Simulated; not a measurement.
**Single-point calculation of Ta23GeN30 (part 1 of 3)**

Ta23GeN30 (defect cell, 54 atoms in the cell), computed with DFT PBE, scalar-relativistic, plane waves, PAW, spin-polarised.

The structure derives from a Materials Project entry.

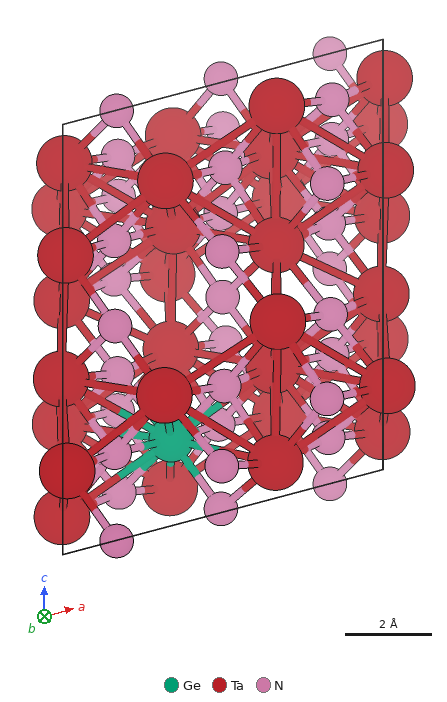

The structure (ball-and-stick view of the cell of the calculation, along the b axis). An atom can appear more than once, as a periodic image.

**The input**
```yaml
crystal:
  lattice:
    - [3.43627, -3.43627, -6.412429]
    - [-3.436271, 3.436271, -6.412429]
    - [6.872541, 6.872541, -4.274953]
  atoms:
    - { symbol: Ge, position: [0.3386119069, 0.5284178587, 0.2002389403], spin: 0.2 }
    - { symbol: Ta, position: [0.3455676597, 0.5250578202, 0.6953985921] }
    - { symbol: Ta, position: [0.6799323658, 0.8569227453, 0.1932300361] }
    - { symbol: Ta, position: [0.6784753099, 0.8578759122, 0.6938181707] }
    - { symbol: Ta, position: [0.0137815698, 0.191302113, 0.1918058286] }
    - { symbol: Ta, position: [0.0085805425, 0.1935984283, 0.6941225274] }
    - { symbol: Ta, position: [0.6640660038, 0.275842695, 0.0828168641] }
    - { symbol: Ta, position: [0.6667213561, 0.2802683258, 0.5880693452] }
    - { symbol: Ta, position: [0.9975265511, 0.6068737829, 0.0882541906] }
    - { symbol: Ta, position: [0.9965822899, 0.6073846526, 0.5913064842] }
    - { symbol: Ta, position: [0.3343468022, 0.9477429411, 0.088962029] }
    - { symbol: Ta, position: [0.3259473884, 0.9438842246, 0.5873865904] }
    - { symbol: Ta, position: [0.6719472978, 0.056814224, 0.4087662512] }
    - { symbol: Ta, position: [0.6685663893, 0.0557557219, 0.910876251] }
    - { symbol: Ta, position: [-0.0049003902, 0.3887313442, 0.4093604197] }
    - { symbol: Ta, position: [0.0052157176, 0.3947335215, 0.9085281032] }
    - { symbol: Ta, position: [0.3377922432, 0.7276161256, 0.4113866616] }
    - { symbol: Ta, position: [0.3445675212, 0.7126011527, 0.9060851936] }
    - { symbol: Ta, position: [0.9916331127, 0.8062946422, 0.3050703029] }
    - { symbol: Ta, position: [0.9901513728, 0.8092410887, 0.805217866] }
    - { symbol: Ta, position: [0.3175464171, 0.1361133819, 0.3073774967] }
    - { symbol: Ta, position: [0.3206881765, 0.1398534478, 0.8054991499] }
    - { symbol: Ta, position: [0.6584397711, 0.475140048, 0.3089923817] }
    - { symbol: Ta, position: [0.6536856021, 0.4715470499, 0.8085889837] }
    - { symbol: "N", position: [0.4940442111, 0.4995366711, 0.0087171928], spin: 0.2 }
    - { symbol: "N", position: [0.4992902185, 0.5020243593, 0.4999728924] }
    - { symbol: "N", position: [0.8342028697, 0.8323692933, -0.000396541] }
    - { symbol: "N", position: [0.8338079594, 0.8329000027, 0.4997025043] }
    - { symbol: "N", position: [0.1682112491, 0.16786433, -0.0015462363] }
    - { symbol: "N", position: [0.1632232308, 0.1689710347, 0.4992056536] }
    - { symbol: "N", position: [0.176470656, 0.7524854445, 0.1097507339], spin: 0.2 }
    - { symbol: "N", position: [0.1605216675, 0.7644518124, 0.6084070275] }
    - { symbol: "N", position: [0.4966036378, 0.0999793802, 0.107536726] }
    - { symbol: "N", position: [0.4976813282, 0.0962173443, 0.6064020147] }
    - { symbol: "N", position: [0.8288941687, 0.4277850417, 0.1078329303] }
    - { symbol: "N", position: [0.8303400428, 0.4352587112, 0.6060808682] }
    - { symbol: "N", position: [0.5042372911, 0.3019267377, 0.2922607984], spin: 0.2 }
    - { symbol: "N", position: [0.5075310229, 0.2906598836, 0.7990800528] }
    - { symbol: "N", position: [0.8411797454, 0.6296288691, 0.2992659263] }
    - { symbol: "N", position: [0.8401934726, 0.6268555959, 0.7994658762] }
    - { symbol: "N", position: [0.171109967, 0.9580119223, 0.3013181897] }
    - { symbol: "N", position: [0.1741695501, 0.9602859527, 0.7992511167] }
    - { symbol: "N", position: [0.8252148233, 0.0416636507, 0.198809517] }
    - { symbol: "N", position: [0.8260703471, 0.0393724457, 0.6994616533] }
    - { symbol: "N", position: [0.1619988552, 0.3767184071, 0.2049641368], spin: 0.2 }
    - { symbol: "N", position: [0.1608184516, 0.3727696523, 0.6976796513] }
    - { symbol: "N", position: [0.48557819, 0.7002412346, 0.2065536303], spin: 0.2 }
    - { symbol: "N", position: [0.4931617686, 0.7111372026, 0.6959850034] }
    - { symbol: "N", position: [0.1709775949, 0.5716471686, 0.3874635272], spin: 0.2 }
    - { symbol: "N", position: [0.1724133413, 0.5676844037, 0.8926390399] }
    - { symbol: "N", position: [0.5088239097, 0.9030846753, 0.3921895937] }
    - { symbol: "N", position: [0.4999221134, 0.9009475981, 0.891788453] }
    - { symbol: "N", position: [0.836543554, 0.2278803546, 0.3931179555] }
    - { symbol: "N", position: [0.8413419853, 0.2330407387, 0.8912188695] }
magnetization:
  spin_polarized: true
basis:
  ecutwfc: 420
  fft_grid_basis: typed
kpoints:
  mp_grid: { grid: [2, 2, 1] }
hamiltonian:
  xc: pbe
  pseudopotentials: { kind: paw }
scf:
  occupations: { method: gaussian, width: 0.05 }
output:
  forces: true
  stress: false
  eigenvalues: true
  bader: true
  write_density: true
  volumetric_format: npy
  populations: true
```

Hardware: 8 threads of Intel Xeon @ 2.50GHz (Skylake/Cascade Lake), 32 GiB of memory available, shared host.

Launched with:
```bash
dft run input.yaml --threads 8 --pin off --max-ram 16384MiB --backend cpu --events-out ev --progress --plain --runs-dir out
```

**The program's output**
```
Engine: dft, x86_64-unknown-linux-gnu
Pseudopotentials: kind: paw
Pseudopotential: Ge, paw, valence charge 14, recommended cutoff 420 eV (normal), Ge.paw
Pseudopotential: Ta, paw, valence charge 13, recommended cutoff 420 eV (normal), Ta.paw
Pseudopotential: N, paw, valence charge 5, recommended cutoff 420 eV (normal), N.paw
Functional definition: PBE
  parameter kappa = 0.804
  parameter beta = 0.06672455060314922
  exchange = pbe_x(kappa = kappa, mu = beta*pi^2/3)
  correlation = pbe_c(beta = beta)
Crystal: 54 atoms, lattice volume = 605.741 Å³
Basis set: ecut = 420 eV, 11849 PW (Γ), exchange–correlation on 108×108×144 points (8 copies of the dense FFT grid, shifted against one another)
Bands: 287, of which v1, the nominal top of the filled ones, is band 232 counted from 1 (231 counted from 0)
Symmetry: 1 space group operations
Space group: P1 (ITA 1), of the structure as read, at distance tolerance 8.5e-5 Å
Magnetic group: BNS 1.1 (UNI 1), of the structure as read, at distance tolerance 8.5e-5 Å
k-points: 4
Non-local potential: Ge, projectors of the file, l = 0: 2, l = 1: 2, l = 2: 3, l = 3: 1
Non-local potential: Ta, projectors of the file, l = 0: 3, l = 1: 2, l = 2: 2, l = 3: 1
Non-local potential: N, projectors of the file, l = 0: 2, l = 1: 2, l = 2: 1
PAW form: soft (Blöchl's): semilocal exchange-correlation on the pseudo side does not see the compensation charge
PAW one-centre angular grid: Ge, 590 points (default); XC on 64 Gauss nodes
PAW one-centre angular grid: Ta, 590 points (default); XC on 64 Gauss nodes
PAW one-centre angular grid: N, 110 points (default); XC on 64 Gauss nodes
Initial density: superposition of atomic densities (chi_scale 0.1, normalization cell, long waves kept (reshape's long-wave potential 0.41 eV rms))
Starting moments: Σ|m| = 1.4 μB on 7 of 54 sites
Initial wavefunctions: pseudopotential atomic-orbital guess
Functional: x = pbe(κ = 0.804, μ = 0.2195149727645171), c = pbe(β = 0.06672455060314922)
SCF iter   1: F=—  HF=-244312.230153 eV  |F-HF|=—  |Δ(HF+E_count)|=         —  Δρ=4.17e-2 (↑4.17e-2 ↓3.95e-2)  dr2=1.24e2  dr2_m=1.06e-1  M=0.009 μB ∫|m|=0.240 μB  β_m=0.30  ethr=3.10e-3  ⟨swp⟩=6.0  Hψ=8603  notcnv=0  defer=130
Mixer restart at iter 1: flushing history
preconditioner: auto → Resta (q_TF=auto, 2.609 Å⁻¹)  ε∞=7.0  [insulator: Δε(μ)=0.141 eV  Ē_g=10.276 eV  σ=0.050 eV  W_gap=0.95  n_scr=190 (ndim 8)  ℏωp=25.2 eV  f_vac=0.000  D(μ)=1.58/eV (n_scr^D=2)  ε∞_Penn≈7.0]
spin=Collinear: Resta preconditioning applied to the charge; magnetization (m = ρ↑ − ρ↓) channel mixes plain (no charge-response kernel on spin).
SCF iter   2: F=—  HF=-244299.919564 eV  |F-HF|=—  |Δ(HF+E_count)|=    1.23e1  Δρ=2.26e-2 (↑2.26e-2 ↓2.26e-2)  dr2=2.35e1  dr2_m=5.98e-2  M=0.002 μB ∫|m|=0.168 μB  β_m=0.41  ethr=3.10e-3  ⟨swp⟩=3.0  Hψ=3860  notcnv=0  defer=392
SCF iter   3: F=—  HF=-244305.453671 eV  |F-HF|=—  |Δ(HF+E_count)|=    5.53e0  Δρ=1.37e-2 (↑1.27e-2 ↓1.37e-2)  dr2=4.33e0  dr2_m=1.49e-2  M=0.007 μB ∫|m|=0.106 μB  β_m=0.58  ethr=3.10e-3  ⟨swp⟩=3.0  Hψ=3481  notcnv=0  defer=391
SCF iter   4: F=—  HF=-244310.464534 eV  |F-HF|=—  |Δ(HF+E_count)|=    5.01e0  Δρ=5.50e-3 (↑5.37e-3 ↓5.50e-3)  dr2=1.23e0  dr2_m=1.67e-3  M=0.004 μB ∫|m|=0.045 μB  β_m=0.65  ethr=9.35e-4  ⟨swp⟩=2.5  Hψ=3538  notcnv=0  defer=394
SCF iter   5: F=—  HF=-244310.626922 eV  |F-HF|=—  |Δ(HF+E_count)|=   1.62e-1  Δρ=2.40e-3 (↑2.40e-3 ↓2.31e-3)  dr2=1.54e-1  dr2_m=7.83e-5  M=-0.000 μB ∫|m|=0.017 μB  β_m=0.77  ethr=2.66e-4  ⟨swp⟩=2.0  Hψ=3270  notcnv=0  defer=394
SCF iter   6: F=—  HF=-244310.668220 eV  |F-HF|=—  |Δ(HF+E_count)|=   4.13e-2  Δρ=9.21e-4 (↑9.15e-4 ↓9.21e-4)  dr2=4.87e-2  dr2_m=3.51e-6  M=-0.000 μB ∫|m|=0.006 μB  β_m=0.75  ethr=3.33e-5  ⟨swp⟩=2.0  Hψ=3662  notcnv=0  defer=394
SCF iter   7: F=—  HF=-244310.669363 eV  |F-HF|=—  |Δ(HF+E_count)|=   1.14e-3  Δρ=4.28e-4 (↑4.23e-4 ↓4.28e-4)  dr2=9.77e-3  dr2_m=1.21e-6  M=-0.000 μB ∫|m|=0.001 μB  β_m=0.85  ethr=1.05e-5  ⟨swp⟩=2.0  Hψ=3164  notcnv=0  defer=394
SCF iter   8: F=—  HF=-244310.673126 eV  |F-HF|=—  |Δ(HF+E_count)|=   3.76e-3  Δρ=2.37e-4 (↑2.33e-4 ↓2.37e-4)  dr2=3.34e-3  dr2_m=2.49e-7  M=-0.000 μB ∫|m|=0.001 μB  β_m=0.84  ethr=2.11e-6  ⟨swp⟩=2.0  Hψ=3168  notcnv=0  defer=394
SCF iter   9: F=—  HF=-244310.674015 eV  |F-HF|=—  |Δ(HF+E_count)|=   8.89e-4  Δρ=8.36e-5 (↑8.36e-5 ↓8.22e-5)  dr2=3.43e-4  dr2_m=1.88e-8  M=0.000 μB ∫|m|=0.000 μB  β_m=0.86  ethr=7.22e-7  ⟨swp⟩=2.0  Hψ=3367  notcnv=0  defer=394
SCF iter  10: F=—  HF=-244310.674211 eV  |F-HF|=—  |Δ(HF+E_count)|=   1.96e-4  Δρ=5.08e-5 (↑5.08e-5 ↓5.03e-5)  dr2=1.20e-4  dr2_m=3.44e-9  M=0.000 μB ∫|m|=0.000 μB  β_m=0.73  ethr=7.40e-8  ⟨swp⟩=2.0  Hψ=3412  notcnv=0  defer=394
SCF iter  11: F=—  HF=-244310.674230 eV  |F-HF|=—  |Δ(HF+E_count)|=   1.89e-5  Δρ=1.75e-5 (↑1.73e-5 ↓1.75e-5)  dr2=9.58e-6  dr2_m=5.87e-9  M=0.000 μB ∫|m|=0.000 μB  β_m=0.77  ethr=2.60e-8  ⟨swp⟩=2.0  Hψ=3275  notcnv=0  defer=394
SCF iter  12: F=—  HF=-244310.674241 eV  |F-HF|=—  |Δ(HF+E_count)|=   1.12e-5  Δρ=7.72e-6 (↑7.72e-6 ↓7.66e-6)  dr2=2.40e-6  dr2_m=9.62e-10  M=0.000 μB ∫|m|=0.000 μB  β_m=0.76  ethr=2.07e-9  ⟨swp⟩=2.0  Hψ=3412  notcnv=0  defer=394
SCF iter  13: F=—  HF=-244310.674242 eV  |F-HF|=—  |Δ(HF+E_count)|=   1.24e-6  Δρ=2.63e-6 (↑2.56e-6 ↓2.63e-6)  dr2=2.66e-7  dr2_m=1.71e-10  M=0.000 μB ∫|m|=0.000 μB  β_m=0.80  ethr=5.18e-10  ⟨swp⟩=2.0  Hψ=3414  notcnv=0  defer=394
SCF iter  14: F=—  HF=-244310.674243 eV  |F-HF|=—  |Δ(HF+E_count)|=   2.23e-7  Δρ=1.45e-6 (↑1.43e-6 ↓1.45e-6)  dr2=1.11e-7  dr2_m=4.11e-12  M=0.000 μB ∫|m|=0.000 μB  β_m=0.78  ethr=5.76e-11  ⟨swp⟩=2.0  Hψ=3412  notcnv=0  defer=394
SCF iter  15: F=-244310.674243 eV  HF=-244310.674243 eV  |F-HF|=1.19e-9  |Δ(HF+E_count)|=   4.89e-9  Δρ=4.17e-7 (↑4.15e-7 ↓4.17e-7)  dr2=4.55e-9  dr2_m=3.80e-13  M=0.000 μB ∫|m|=0.000 μB  ethr=2.16e-11  ⟨swp⟩=15.0  Hψ=10636  notcnv=0
SCF 1 converged in 15 iterations: F = -244310.674243 eV  dr2 = 4.55e-9
  greatest PAW one-centre occupation: 0.999 electrons in one spin orbital (limit 2), on the Ta atom at site 14 (counted from 0), in its partial waves of l = 0
```

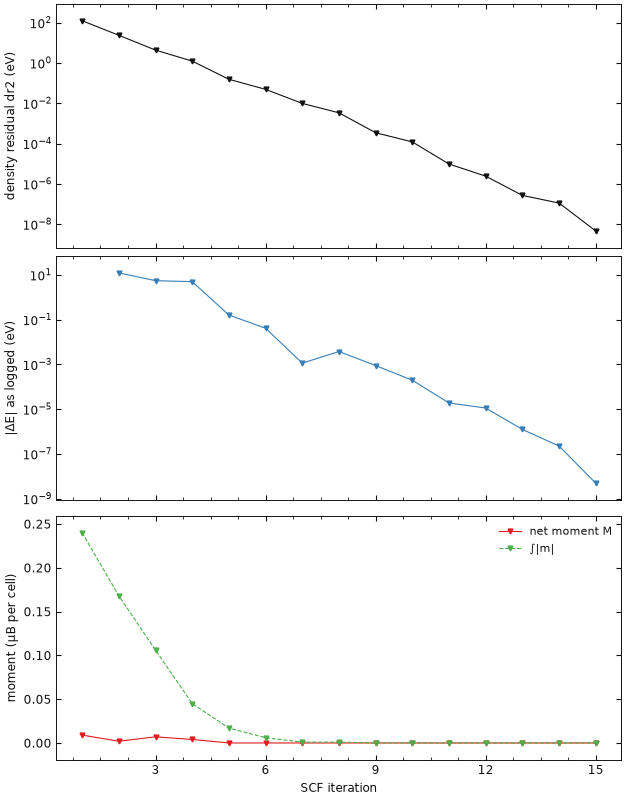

Convergence of the self-consistent field: density residual dr2, size of the energy change and magnetic moment against the SCF iteration. The residual falls at every step. The net moment stays at 0.0 μB per cell, and ∫|m| falls to zero.

```
WARN: the starting moments were not kept: the SCF closed with an absolute magnetisation of 3.5e-6 μB, where they sum to 1.4 μB in size (7 sites). That is at most 0.1 of that sum. Measured as dr2_m measures the in/out step, that magnetisation stands 1.3e-13 eV from none, at or under the dr2_threshold of 1.0e-7 eV: it is no larger than a step whose dr2_m would equal this threshold. The system may hold no moment; this SCF shows only that its start led to no more than that. To try another start: raise the starting moments (crystal.atoms[].spin, magnetization.per_species, magnetization.initial_magnetization, or on a non-collinear deck that types none of these the spinor_matrix: blocks that start its atoms; where the total moment is fixed, keep their sum and leave initial_magnetization as it is; typed ones take the place of any that the run laid by itself, positive ones on a crystal's lanthanoids without a Hubbard term where scf.initial_density.shell_occupations: [] is typed) or, if the notice of its spin-set hold's release reads "site moments contracting" or "site moments show no strong build", lengthen the hold (scf.mixing.spin_hold: { on: { confirm: 4 } }). Each may lead to a state that holds a moment. A second SCF, from the converged charge density, with the starting moments and any scf.initial_density.shell_occupations laid on it anew, would have followed, and was not run: the deck does not ask for one (magnetization.retry_lost_moments is false, the default). To let it run, set magnetization.retry_lost_moments: true and run the deck again, where that key's refused combinations let it; where memory then withholds it, that run's warning says so.
SCF converged after 15 iterations
Magnetization: 0.0000 μB (231.5000 up, 231.5000 down)
Absolute magnetization: 0.0000 μB (∫|ρ↑−ρ↓|, with the PAW one-centre terms)
Spin contamination: 0.0000 ħ² per cell (⟨S²⟩ above its minimum at these occupations)
Per-site moments (μB) at R_I (Å): [(6.513017583019e-8, 0.8521196155849009), (-1.815020467318392e-8, 0.8598929625375364), (-2.1269574533392255e-8, 0.8550564924797921), (-3.0585617568678406e-8, 0.8580884319344825), (-1.0278736122552953e-8, 0.8532707143126849), (-1.7334078509121852e-8, 0.8601273554426929), (9.382907981478908e-8, 0.8433763954585801), (-5.297457999865231e-8, 0.8564668432823358), (9.013893646990516e-8, 0.8566737324767459), (3.6363533399275265e-8, 0.8606662971389849), (3.5917529750524816e-8, 0.8552632195047485), (-5.3271745731021214e-8, 0.8540676465721535), (-7.343471697690056e-9, 0.8549618624382148), (-2.7788893502290575e-8, 0.8571420072594285), (5.0513298968386186e-8, 0.8572102006109866), (-7.581981225539529e-8, 0.8607337630295538), (5.572389371714874e-8, 0.8534783719045562), (8.804898684288132e-8, 0.8352448048631889), (3.8836908856227764e-8, 0.8634775729711136), (-1.2543194874775246e-8, 0.8580728915905982), (4.181112372969304e-8, 0.8558946885926324), (2.104674799933312e-9, 0.8540886669336), (3.2762799277912806e-8, 0.8517644188332822), (-5.132120869098392e-8, 0.885400605701364), (-4.581956961022851e-8, 0.8352448048631889), (-4.628128153683094e-8, 0.8517644188332822), (-2.489762000579179e-8, 0.8550564924797921), (-4.340791535664076e-8, 0.8549618624382148), (-2.1926271442752844e-8, 0.8532707143126849), (-3.531720109234185e-8, 0.8540676465721535), (-5.1408300644033596e-8, 0.8549871566613645), (9.307880596887582e-9, 0.8796224492270934), (-4.862101025588884e-8, 0.8680630815881724), (6.5461659107815584e-9, 0.8948327104439086), (8.442370872582642e-9, 0.8880716791756643), (1.3264087529304007e-8, 0.8710697240498255), (-3.949746272717512e-8, 0.8683102969074907), (2.5685033454213363e-8, 0.8851338374033917), (-2.716974419118118e-8, 0.8773912470003478), (2.902442803616997e-8, 0.891010555403317), (-3.093388185128475e-8, 0.8713428102645812), (1.8593270739675582e-9, 0.8764236863229665), (-1.3702279955141268e-8, 0.8861346878483225), (2.5266516073808706e-8, 0.8833494999455044), (-9.582689681247795e-9, 0.8617527210761898), (1.833991561222741e-8, 0.8846561532416046), (-1.1116670904469456e-8, 0.8562007385660242), (-1.5543262245727328e-8, 0.8779544253866697), (-1.540058684657934e-8, 0.8614527288895635), (-5.032924009254886e-10, 0.8658105954677613), (-2.955561915605789e-8, 0.8700940366274211), (1.4222828693910764e-8, 0.8882437352390714), (6.137992978211439e-9, 0.8626572045048424), (9.241607300386808e-9, 0.8860044294616806)]
Free energy (F): -244310.674243 eV
Harris-Foulkes:  -244310.674243 eV  (|F-HF|=1.19e-9)
Internal energy: -244310.669125 eV  (E = F + TS)
E sigma→0 (E₀):  -244310.671684 eV
Entropy (-TS):   -0.005118 eV (-0.095 meV/atom)
Fermi energy:    17.684609 eV
--- Per-component energies (eV) ---
  E_band       = -2131.749340
  E_kinetic    = 12490.945932
  E_local      = -21147.748119  (includes V_loc(G=0)·N_el)
  E_nonlocal   = 2117.965794
  E_hartree    = 7492.382504
  E_xc         = -6925.579442
  E_vxc        = -7080.642402  (∫ρ·V_xc dr)
  E_paw        = -198967.766119  (= ΣΔE_a)
  E_vpaw       = -3497.044066  (= ΣTr[D̂ρ^β])
  E_aug_tail   = 0.006788  (compensation charges beyond the density's cutoff)
  E_ewald      = -39370.876462
  E_smearing   = -0.005118  (= −TS)
  E_closure    = -0.000000  (closes the sum)
  Σ components = -244310.674243   (vs F -244310.674243, Δ=0.00e0)
```

Run time: the run behind this (54 atoms in its input) took 3 min (wall time) on 8 threads of Intel Xeon Platinum 8259CL (Skylake/Cascade Lake). The machine was shared with other jobs. The program was a development build.
